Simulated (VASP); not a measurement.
# CoSi: single-point calculation (part 1 of 2)

System: CoSi (P1, 8 atoms in the cell).
Method: Kohn-Sham DFT of a periodic cell, PBEsol, VASP PAW PBE potentials, recommended, spin-polarised (VASP 6.6.1).

The structure derives from an entry of the Crystallography Open Database. It belongs to a series of runs on one base structure; here: NSIM = NSIM=16 ALGO=Fast; atoms moved at random by about 0.02 A.

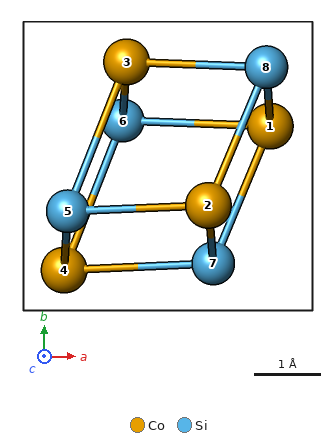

Fig. 1: The structure (ball-and-stick view of the cell of the calculation, along the c axis; atoms are numbered from 1 in the order of the input).

## INCAR
```
SYSTEM = CoSi
PREC = Accurate ; ENCUT = 520
EDIFF = 1E-6 ; ISMEAR = 0
SIGMA = 0.02 ; LREAL = .FALSE.
LASPH = .TRUE. ; NELM = 100
ALGO = Fast ; ISIF = 2
LWAVE = .FALSE. ; LCHARG = .FALSE.
ISPIN = 2 ; MAGMOM = 2 2 2 2 0 0 0 0
LORBIT = 11 ; LMAXMIX = 4
GGA = PS ; NSIM = 16
```

## KPOINTS
```
regular mesh
0
G
  5 5 5
  0 0 0
```

## POSCAR
```
CoSi
1.0
    4.4380000000      0.0000000000      0.0000000000
    0.0000000000      4.4380000000      0.0000000000
    0.0000000000      0.0000000000      4.4380000000
Co Si
4 4
Direct
    0.8539930000      0.6381800000      0.3596860000
    0.6398790000      0.3637320000      0.8604150000
    0.3567330000      0.8604540000      0.6378570000
    0.1405440000      0.1400650000      0.1395720000
    0.1530390000      0.3437050000      0.6599410000
    0.3432560000      0.6572780000      0.1566250000
    0.6566080000      0.1628230000      0.3453450000
    0.8405870000      0.8421890000      0.8426200000
```

Hardware: 1 thread of Intel Xeon (Sapphire Rapids), 176 GiB of memory available, shared host.

Run as:
```bash
cat potpaw_PBE.64/Co/POTCAR potpaw_PBE.64/Si/POTCAR > POTCAR
mpirun -np 1 vasp_std > vasp.out
```

## OSZICAR
```
N       E                     dE             d eps       ncg     rms          rms(c)
DAV:   1     0.145482345212E+03    0.14548E+03   -0.25122E+04  8820   0.171E+03
DAV:   2    -0.582889253329E+02   -0.20377E+03   -0.19900E+03  8820   0.217E+02
DAV:   3    -0.648522327565E+02   -0.65633E+01   -0.64934E+01 11434   0.509E+01
DAV:   4    -0.649838948570E+02   -0.13166E+00   -0.13148E+00 13784   0.621E+00
DAV:   5    -0.649846004289E+02   -0.70557E-03   -0.70551E-03 11901   0.356E-01    0.314E+01
RMM:   6    -0.719341631835E+02   -0.69496E+01   -0.13921E+02  9508   0.109E+02    0.312E+01
RMM:   7    -0.596166163441E+02    0.12318E+02   -0.46980E+01  8820   0.696E+01    0.684E+00
RMM:   8    -0.600052396426E+02   -0.38862E+00   -0.13581E+00  9888   0.731E+00    0.653E+00
RMM:   9    -0.597986639164E+02    0.20658E+00   -0.82689E-01  9562   0.831E+00    0.365E+00
RMM:  10    -0.597161219083E+02    0.82542E-01   -0.21697E-01  9941   0.360E+00    0.135E+00
RMM:  11    -0.597467325582E+02   -0.30611E-01   -0.11608E-01 10095   0.236E+00    0.215E+00
RMM:  12    -0.597167398825E+02    0.29993E-01   -0.57855E-02  9750   0.215E+00    0.588E-01
RMM:  13    -0.597181738825E+02   -0.14340E-02   -0.21582E-02 12170   0.656E-01    0.422E-01
RMM:  14    -0.597185732980E+02   -0.39942E-03   -0.25366E-03 10466   0.350E-01    0.261E-01
RMM:  15    -0.597188571395E+02   -0.28384E-03   -0.20464E-03  9983   0.374E-01    0.281E-01
RMM:  16    -0.597183319114E+02    0.52523E-03   -0.84580E-04 10193   0.265E-01    0.559E-02
RMM:  17    -0.597183594401E+02   -0.27529E-04   -0.35429E-04 13058   0.877E-02    0.279E-02
RMM:  18    -0.597183633383E+02   -0.38982E-05   -0.43752E-05 12542   0.325E-02    0.295E-02
RMM:  19    -0.597183643165E+02   -0.97820E-06   -0.50807E-06  8138   0.116E-02
   1 F= -.59718364E+02 E0= -.59718282E+02  d E =-.164865E-03  mag=     0.0000
```

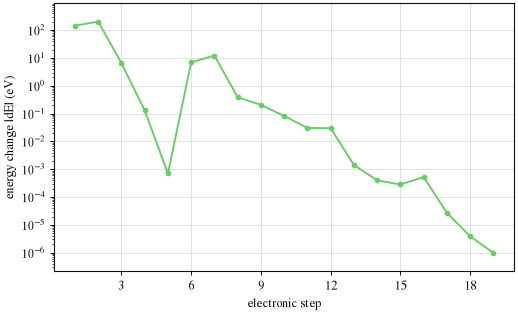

Fig. 2: Convergence of the self-consistent field: energy change |dE| against the electronic step. It takes 19 electronic steps. The density is held fixed in the first few steps, and dE rises again when its update begins.

## Parts of OUTCAR
```
SYSTEM = CoSi
   PREC = Accurate
   ENCUT = 520
   EDIFF = 1E-6
   ISMEAR = 0
   LREAL = .FALSE.
   LASPH = .TRUE.
   NELM = 100
   ISIF = 2
   ISPIN = 2
   LORBIT = 11
   GGA = PS

 Found     63 irreducible k-points:

 Following reciprocal coordinates:
            Coordinates               Weight
  0.000000  0.000000  0.000000      1.000000
  0.200000  0.000000  0.000000      2.000000
  0.000000  0.200000  0.000000      2.000000
  0.000000  0.000000  0.200000      2.000000
  0.400000  0.000000  0.000000      2.000000
  0.000000  0.400000  0.000000      2.000000
   k-points           NKPTS =     63   k-points in BZ     NKDIM =     63   number of bands    NBANDS=     35
   number of dos      NEDOS =    301   number of ions     NIONS =      8
   total plane-waves  NPLWV =  46656
   dimension x,y,z NGX =    36 NGY =   36 NGZ =   36
   dimension x,y,z NGXF=    72 NGYF=   72 NGZF=   72
   ions per type =               4   4
   NGX,Y,Z   is equivalent  to a cutoff of  13.49, 13.49, 13.49 a.u.
   NGXF,Y,Z  is equivalent  to a cutoff of  26.97, 26.97, 26.97 a.u.
 SYSTEM =  CoSi
   PREC   = accura    normal or accurate (medium, high low for compatibility)
   ISTART =      0    job   : 0-new  1-cont  2-samecut
   ICHARG =      2    charge: 1-file 2-atom 10-const
   ISPIN  =      2    spin polarized calculation?
   LNONCOLLINEAR =      F non collinear calculations
   LSORBIT =      F    spin-orbit coupling
   LASPH  =      T    aspherical Exc in radial PAW
   ENCUT  =  520.0 eV  38.22 Ry    6.18 a.u.   8.25  8.25  8.25*2*pi/ulx,y,z
   NELM   =    100;   NELMIN=  2; NELMDL= -5     # of ELM steps
   EDIFF  = 0.1E-05   stopping-criterion for ELM
   LREAL  =      F    real-space projection
   EDIFFG = 0.1E-04   stopping-criterion for IOM
   NSW    =      0    number of steps for IOM
   IBRION =     -1    ionic relax: 0-MD 1-quasi-New 2-CG
   NFREE  =      0    steps in history (QN), initial steepest desc. (CG)
   ISIF   =      2    stress and relaxation
   ISYM   =      2    0-nonsym 1-usesym 2-fastsym
   POTIM  = 0.5000    time-step for ionic-motion
   TEBEG  =    0.0;   TEEND  =   0.0 temperature during run
   PSTRESS=    0.0 pullay stress
   NELECT =      52.0000    total number of electrons
   NUPDOWN=      -1.0000    fix difference up-down
   EMIN   =  10.00;   EMAX   =-10.00  energy-range for DOS
   EFERMI =   0.00;   METHOD = LEGACY
   ISMEAR =     0;   SIGMA  =   0.02  broadening in eV -4-tet -1-fermi 0-gaus
   EFERMI_NEDOS =   21; number of points for ismear=-14 and -15
   IALGO  =     68    algorithm
   IMIX   =      4    mixing-type and parameters
     AMIX     =   0.40;   BMIX     =  1.00
     AMIX_MAG =   1.60;   BMIX_MAG =  1.00
  volume/ion in A,a.u.               =      10.93        73.73
  Fermi-wavevector in a.u.,A,eV,Ry     =   1.376856  2.601881 25.793021  1.895734
  Thomas-Fermi vector in A             =   2.502063
   LORBIT       =     11    0 simple, 1 ext, 2 COOP (PROOUT), +10 PAW based schemes
   GGA     = PS    functional components
   LHFCALC =     F    Hartree Fock is set to
   AEXX    =    0.0000 exact exchange contribution
   IVDW    =     0    specifies the selected vdW correction
   LEPSILON=     F    determine dielectric tensor
   LRPA    =     F    only Hartree local field effects (RPA)
 spin polarized calculation
 RMM-DIIS sequential band-by-band and
 Gauss-broadening in eV      SIGMA  =   0.02
  energy-cutoff  :      520.00
  volume of cell :       87.41
 maximum number of plane-waves:      2373
 NGX is ok and might be reduce to    36
   NGX = 17   NGY = 17   NGZ = 17

 number of electron      51.9999995 magnetization      -0.0000176

 number of electron      51.9999995 magnetization       0.0005532

 Free energy of the ion-electron system (eV)
  ---------------------------------------------------
  ext. energy  EPLUGINS =         0.00000000
  ---------------------------------------------------
  free energy    TOTEN  =       -59.71836432 eV

  energy without entropy =      -59.71819945  energy(sigma->0) =      -59.71828188

 E-fermi :  11.9393     XC(G=0): -12.9458     alpha+bet :-19.7775

 val. band max:       11.9293440953   @ k =   0.0000   0.0000   0.0000
 cond. band min:      11.9474680358   @ k =   0.0000   0.0000   0.0000
 fundamental gap:      0.0181239404
 Fermi energy:        11.9392818481

 spin component 1

 k-point     1 :       0.0000    0.0000    0.0000
  band No.  band energies     occupation
      1      -1.7023      1.00000
      2       3.7694      1.00000
      3       3.7783      1.00000
      4       3.8199      1.00000
      5       6.4338      1.00000
      6       6.4798      1.00000
      7       6.4922      1.00000
      8       8.1666      1.00000
      9       8.1801      1.00000
     10       8.2276      1.00000
     11       8.7287      1.00000
     12       8.8276      1.00000
     13       8.8692      1.00000
     14       9.1405      1.00000
     15       9.1495      1.00000
     16       9.1817      1.00000
     17       9.5761      1.00000
     18       9.6052      1.00000
     19       9.6336      1.00000
     20      11.0227      1.00000
     21      11.0341      1.00000
     22      11.0428      1.00000
     23      11.1648      1.00000
     24      11.1678      1.00000
     25      11.9143      0.96106
     26      11.9288      0.77077
     27      11.9475      0.28134
     28      14.4050      0.00000
     29      14.4140      0.00000
     30      14.4430      0.00000
     31      14.8485      0.00000
     32      14.9061      0.00000
     33      15.4678      0.00000
     34      15.4877      0.00000
     35      15.5149      0.00000

 k-point     2 :       0.2000    0.0000    0.0000
  band No.  band energies     occupation
      1      -1.4062      1.00000
      2       2.4215      1.00000
      3       3.9611      1.00000
      4       4.6465      1.00000
      5       5.8678      1.00000
      6       6.6553      1.00000
      7       7.1573      1.00000
      8       7.5333      1.00000
      9       7.6794      1.00000
     10       8.4671      1.00000
     11       8.8876      1.00000
     12       8.9702      1.00000
     13       9.0995      1.00000
     14       9.1356      1.00000
     15       9.2041      1.00000
     16       9.2271      1.00000
     17       9.5223      1.00000
     18       9.5821      1.00000
     19       9.9064      1.00000
     20      10.7476      1.00000
     21      10.8751      1.00000
     22      11.0985      1.00000
     23      11.1669      1.00000
     24      11.2692      1.00000
     25      11.6551      1.00000
     26      11.8155      1.00000
     27      12.5053      0.00000
     28      13.6926      0.00000
     29      13.7663      0.00000
     30      14.0552      0.00000
     31      14.3143      0.00000
     32      15.3398      0.00000
     33      15.8403      0.00000
     34      15.8916      0.00000
     35      16.3613      0.00000

 k-point     3 :       0.0000    0.2000    0.0000
  band No.  band energies     occupation
      1      -1.4061      1.00000
      2       2.4228      1.00000
      3       3.9637      1.00000
      4       4.6452      1.00000
      5       5.8735      1.00000
      6       6.6441      1.00000
      7       7.1449      1.00000
      8       7.5215      1.00000
      9       7.6892      1.00000
     10       8.5076      1.00000
     11       8.8851      1.00000
     12       8.9570      1.00000
     13       9.0955      1.00000
     14       9.1651      1.00000
     15       9.1850      1.00000
     16       9.2149      1.00000
     17       9.5209      1.00000
     18       9.5596      1.00000
     19       9.9249      1.00000
     20      10.7471      1.00000
     21      10.8781      1.00000
     22      11.0880      1.00000
     23      11.1691      1.00000
     24      11.2726      1.00000
     25      11.6639      1.00000
     26      11.8128      1.00000
     27      12.5136      0.00000
     28      13.6958      0.00000
     29      13.7696      0.00000
     30      14.0469      0.00000
     31      14.3042      0.00000
     32      15.3374      0.00000
     33      15.8464      0.00000
     34      15.8883      0.00000
     35      16.3638      0.00000

 k-point     4 :       0.0000    0.0000    0.2000
  band No.  band energies     occupation
      1      -1.4065      1.00000
      2       2.4109      1.00000
      3       3.9979      1.00000
      4       4.6293      1.00000
      5       5.8936      1.00000
      6       6.6039      1.00000
      7       7.1889      1.00000
      8       7.5296      1.00000
      9       7.6450      1.00000
     10       8.4751      1.00000
     11       8.9249      1.00000
     12       8.9501      1.00000
     13       9.0967      1.00000
     14       9.1262      1.00000
     15       9.1913      1.00000
     16       9.2178      1.00000
     17       9.5378      1.00000
     18       9.5753      1.00000
     19       9.9197      1.00000
     20      10.7429      1.00000
     21      10.8902      1.00000
     22      11.0979      1.00000
     23      11.1677      1.00000
     24      11.2753      1.00000
     25      11.6526      1.00000
     26      11.8343      1.00000
     27      12.4843      0.00000
     28      13.6763      0.00000
     29      13.8076      0.00000
     30      14.0459      0.00000
     31      14.2994      0.00000
     32      15.3468      0.00000
     33      15.8347      0.00000
     34      15.8587      0.00000
     35      16.3551      0.00000

 k-point     5 :       0.4000    0.0000    0.0000
  band No.  band energies     occupation
      1      -0.5414      1.00000
      2       0.8078      1.00000
      3       4.4703      1.00000
      4       5.0296      1.00000
      5       5.8653      1.00000
      6       6.5886      1.00000
      7       6.8079      1.00000
      8       7.0948      1.00000
      9       8.1743      1.00000
     10       8.2599      1.00000
     11       8.7458      1.00000
     12       9.0381      1.00000
     13       9.1291      1.00000
     14       9.1331      1.00000
     15       9.2048      1.00000
     16       9.2551      1.00000
     17       9.5776      1.00000
     18       9.8489      1.00000
     19      10.0338      1.00000
     20      10.3712      1.00000
     21      10.8521      1.00000
     22      10.9564      1.00000
     23      11.2228      1.00000
     24      11.2744      1.00000
     25      11.4923      1.00000
     26      11.5594      1.00000
     27      12.8300      0.00000
     28      13.1147      0.00000
     29      13.4071      0.00000
     30      13.5266      0.00000
     31      15.4795      0.00000
     32      15.9557      0.00000
     33      16.2663      0.00000
     34      16.3773      0.00000
     35      16.8260      0.00000
```
